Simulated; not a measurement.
# The crystal structure of La₄Sb₃

La₄Sb₃, cubic, space group I4̄3d (No. 220), with a = 9.676 Å. This is the relaxed structure, by r²SCAN with rVV10 dispersion.

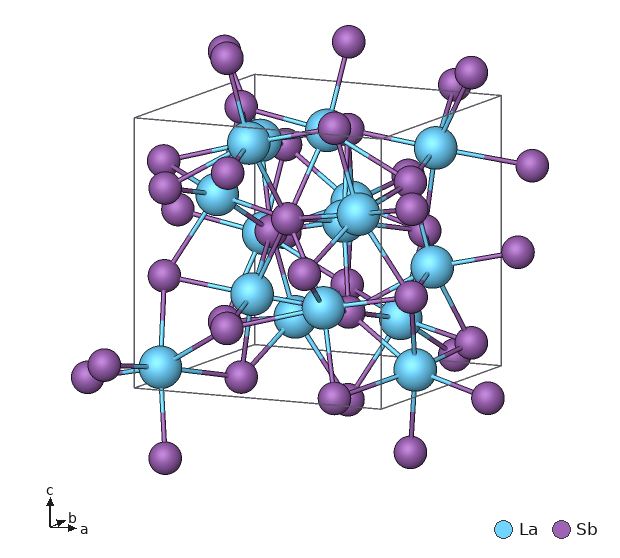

Thin lines mark the conventional cell. Atoms beyond the cell are drawn where they complete the neighbours of those inside.

Around each La lie six Sb, three at 3.22 Å and three at 3.48 Å. Each Sb is bound to eight La. The bonds link all atoms into one three-dimensional net.

The conventional cell holds 4 formula units in 905.9 Å³, which makes a density of 6.75 g/cm³. The relaxed cell's volume is 0.8 % larger than the measured one.

The run (cell relaxation, r2SCAN+rVV10, La4Sb3, 14 atoms, k-mesh 5×5×5, cutoff 500 eV) took 2.2 min on 4 threads of Intel Xeon Platinum 8375C at 2.90GHz (Ice Lake), shared host.
